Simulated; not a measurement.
# How NaF refracts light

Villiaumite (NaF), space group Fm3̄m (No. 225), with a = 4.620 Å. The response was computed with r²SCAN, from independent transitions between the bands, on a mesh of 12 × 12 × 12 k-points with the bands interpolated in between, with Gaussian lines of 0.17 eV full width. The curves follow from the dielectric function.

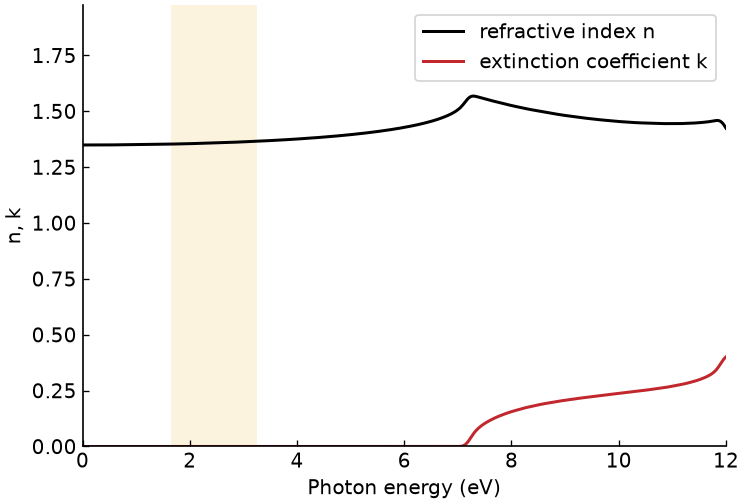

Far below the gap n is 1.35, and at 3 eV it has grown to 1.36. The smallest vertical gap is 7.19 eV. n is largest at 7.3 eV, with 1.57. Visible light is shaded. All of it lies below the calculated gap, so a perfect crystal would be colourless at this level.

Excitons, which would raise the index near the gap, are left out. Local fields are left out too. Since r²SCAN tends to underestimate gaps, a measured index is probably lower.

Cost of the run (SCF, optical response and bands, r2SCAN, NaF, 2 atoms, k-mesh 8×8×8, cutoff 500 eV, dense mesh 12×12×12): 4.3 s of wall time on 4 threads of Intel Xeon Platinum 8375C at 2.90GHz (Ice Lake), shared host.
